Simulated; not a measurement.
# Mo: single-point calculation

Mo (1 atom in the cell), computed with DFT r2SCAN, scalar-relativistic, plane waves, PAW, no spin polarisation.

The structure derives from an entry of the Crystallography Open Database. It belongs to a series of runs on one base structure; here: band edges of the strained film's bulk. Figures and captions count atoms from 1; the log counts them from 0 in places.

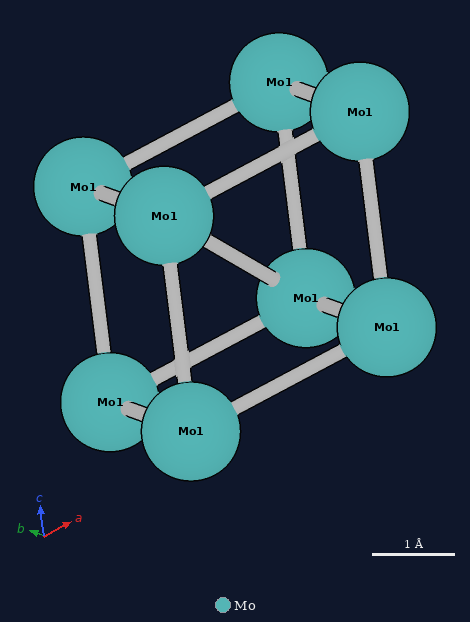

**Figure 1.** The structure as given in the input (ball-and-stick view of the cell of the calculation, seen slightly off an axis; atoms are numbered from 1 in the order of the input). An atom can appear more than once, as a periodic image. Near neighbours in the periodic cell (some may lie outside the picture): Mo has 8 Mo at 2.72 to 2.74 Å.

Input file:
```yaml
crystal:
  lattice:
    - [2.7438876243, -1.719e-07, -0.0008166688]
    - [-0.9146293701, 2.586962004, -0.0008166688]
    - [0.913970599, 1.2925496167, 2.2152166203]
  atoms:
    - { symbol: Mo, position: [0.0, 0.0, 0.0] }
basis:
  ecutwfc: 500
kpoints:
  mp_grid: { grid: [13, 13, 15] }
hamiltonian:
  xc: r2scan
scf:
  occupations: { method: gaussian, width: 0.1 }
output:
  forces: true
  stress: true
  eigenvalues: true
```

Run as:
```bash
dft run input.yaml --threads 2 --pin off --max-ram 5120MiB --backend cpu --events-out ev --progress --plain --runs-dir out
```

Log:
```
Engine: dft, x86_64-unknown-linux-gnu
Pseudopotentials: kind: paw
Pseudopotential: Mo, paw, valence charge 14, recommended cutoff 500 eV (meta_gga), Mo.paw
Functional definition: r2SCAN
  parameter k0 = 0.174
  parameter k1 = 0.065
  parameter a1 = 4.9479
  exchange = r2scan_x(k0 = k0, k1 = k1, a1 = a1)
  correlation = r2scan_c
Crystal: 1 atoms, lattice volume = 15.730 Å³
Basis set: ecut = 500 eV, 381 PW (Γ), exchange–correlation on 96×96×80 points (64 copies of the dense FFT grid, shifted against one another)
Bands: 11, of which v1, the nominal top of the filled ones, is band 7 counted from 1 (6 counted from 0)
Symmetry: 4 space group operations
Space group: C2/m (ITA 12), of the structure as read, at distance tolerance 2.5e-5 Å
k-points: 686 of 2535
Non-local potential: Mo, projectors of the file, l = 0: 3, l = 1: 2, l = 2: 2, l = 3: 1
PAW form: soft (Blöchl's): semilocal exchange-correlation on the pseudo side does not see the compensation charge
PAW frozen core: Mo, regenerated for the run's functional (the file was generated under x = pbe(κ = 0.804, μ = 0.2195149727645171), c = pbe(β = 0.06672455060314922))
PAW one-centre angular grid: Mo, 590 points (default); XC on 160 Gauss nodes
Initial density: superposition of atomic densities (neutral atoms: chi_scale 0, normalization atom), corrected by the library's trained network
Initial wavefunctions: pseudopotential atomic-orbital guess
Functional: x = r2scan, c = r2scan; τ floored in thin density (d = 2e-4 eV/Å³)
SCF iter   1: F=—  HF=-4967.601307 eV  |F-HF|=—  |Δ(HF+E_count)|=         —  Δρ=9.53e-3  dr2=1.08e-2  dr2_τ=2.00e-2  ethr=1.77e-3  ⟨swp⟩=5.0  Hψ=46298  notcnv=0
preconditioner: auto → none  [metal: Δε(μ)=0.009 eV  Ē_g=8.738 eV  σ=0.100 eV  W_gap=0.05  n_scr=0 (ndim 8)  ℏωp=22.9 eV  f_vac=0.000  D(μ)=0.51/eV (n_scr^D=0)]
SCF iter   2: F=—  HF=-4967.600894 eV  |F-HF|=—  |Δ(HF+E_count)|=   4.13e-4  Δρ=3.24e-3  dr2=3.19e-4  dr2_τ=4.39e-4  ethr=7.70e-5  ⟨swp⟩=2.7  Hψ=18482  notcnv=0
SCF iter   3: F=—  HF=-4967.601138 eV  |F-HF|=—  |Δ(HF+E_count)|=   2.44e-4  Δρ=1.46e-3  dr2=6.21e-5  dr2_τ=1.46e-5  ethr=2.28e-6  ⟨swp⟩=1.1  Hψ=7768  notcnv=0
SCF iter   4: F=—  HF=-4967.601205 eV  |F-HF|=—  |Δ(HF+E_count)|=   6.68e-5  Δρ=7.12e-5  dr2=2.75e-7  dr2_τ=1.04e-7  ethr=4.43e-7  ⟨swp⟩=3.0  Hψ=12631  notcnv=0
iter 5 did not close the SCF: its close was put off for the readings that it lacked (scf_convergence_deferred on its scf_iter line)
SCF iter   5: F=-4967.601205 eV  HF=-4967.601205 eV  |F-HF|=1.02e-8  |Δ(HF+E_count)|=   1.48e-7  Δρ=1.61e-5  dr2=1.23e-8  dr2_τ=1.62e-9  ethr=1.96e-9  ⟨swp⟩=3.0  Hψ=12516  notcnv=0
SCF iter   6: F=-4967.601205 eV  HF=-4967.601205 eV  |F-HF|=3.82e-11  |Δ(HF+E_count)|=   1.21e-8  Δρ=1.25e-6  dr2=1.28e-10  dr2_τ=5.81e-11  ethr=8.82e-11  ⟨swp⟩=2.2  Hψ=26299  notcnv=0
SCF 1 converged in 6 iterations: F = -4967.601205 eV  dr2 = 1.28e-10
  greatest PAW one-centre occupation: 0.997 electrons in one spin orbital (limit 2), on the Mo atom at site 0 (counted from 0), in its partial waves of l = 0
```

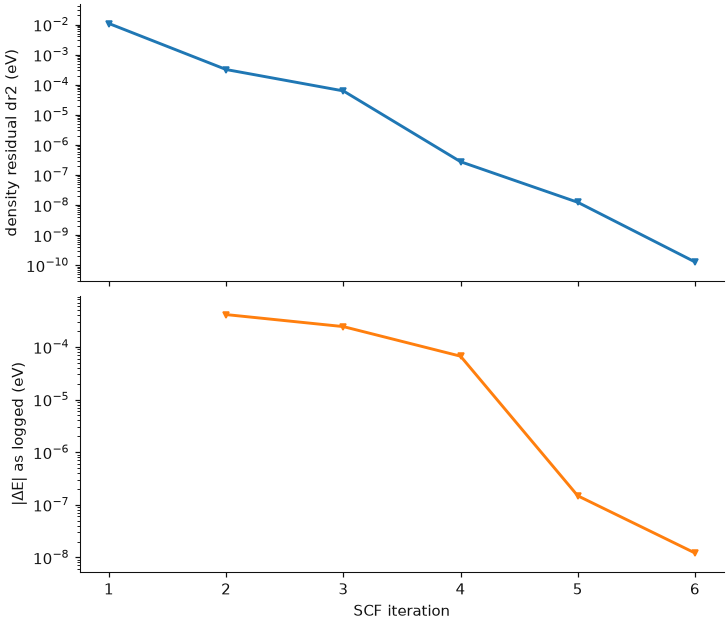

**Figure 2.** Convergence of the self-consistent field: density residual dr2 and size of the energy change against the SCF iteration. The residual falls at every step.

```
SCF converged after 6 iterations
Free energy (F): -4967.601205 eV
Harris-Foulkes:  -4967.601205 eV  (|F-HF|=3.82e-11)
Internal energy: -4967.598724 eV  (E = F + TS)
E sigma→0 (E₀):  -4967.599964 eV
Entropy (-TS):   -0.002481 eV (-2.481 meV/atom)
Fermi energy:    20.989824 eV
--- Per-component energies (eV) ---
  E_band       = -69.600370
  E_kinetic    = 439.647695
  E_local      = -785.829318  (includes V_loc(G=0)·N_el)
  E_nonlocal   = 142.150296
  E_hartree    = 259.035959
  E_xc         = -178.479630
  E_vxc        = -256.235536  (∫ρ·V_xc dr)
  E_paw        = -3217.125109  (= ΣΔE_a)
  E_vpaw       = -144.387076  (= ΣTr[D̂ρ^β])
  E_aug_tail   = 0.000003  (compensation charges beyond the density's cutoff)
  E_vtau       = 16.981382  (kinetic-family band-sum trace: ∫τ·v_τ [+ j·A + Jᵃ·Aᵃ] dr)
  E_ewald      = -1626.777416
  E_core_change = -0.221204  (= ΣΔE_core)
  E_smearing   = -0.002481  (= −TS)
  E_closure    = 0.000000  (closes the sum)
  Σ components = -4967.601205   (vs F -4967.601205, Δ=0.00e0)
--- Forces (eV/Å), atoms counted from 1 ---
  atom   1  Mo    -0.00000000     0.00000000     0.00000000
  max |Σ_I F_I| component: 3.08e-33 eV/Å
--- Stress (GPa, compression-positive) ---
       -2.646193      -0.257818      -0.018949
       -0.257818      -2.828498      -0.026797
       -0.018949      -0.026797       0.005674
  P = ⅓ Tr σ = -1.8230 GPa (-18.230 kbar)
--- Band table (eV; the first three rows and the last of 686) ---
  k-point 0: bands = ["-42.3446", "-14.8406", "-14.8201", "-14.7921", "13.2752", "19.3792", "19.5329", "19.5608", "22.7559", "22.8441", "36.1256"]
  k-point 1: bands = ["-42.3322", "-14.8646", "-14.8410", "-14.8391", "13.4830", "19.4391", "19.5200", "19.5757", "22.6546", "22.7555", "36.3001"]
  k-point 2: bands = ["-42.2969", "-15.0571", "-14.9023", "-14.8423", "14.0618", "19.1123", "19.4477", "20.1498", "22.2848", "22.7668", "36.6375"]
  k-point 685: bands = ["-41.8681", "-15.8360", "-15.8244", "-15.7936", "15.3777", "15.4263", "24.5953", "24.6387", "24.9549", "30.0372", "30.6964"]
```

Results in brief:

- outcome: converged
- space group (tolerance 0.01 Å): Fmmm (69)
- electrons treated: 14
- free energy: −4967.6012 eV
- Fermi energy: 20.990 eV
- gap on the k-point mesh: none (metallic)
- pressure: −1.82 GPa
- largest force (length of the vector): under 0.001 eV/Å
- hardware: 2 threads of Intel Xeon (Granite Rapids), 32 GiB of memory available, shared host
- wall time: 4.6 s (CPU time 8.7 s)
- peak memory: 0.5 GiB
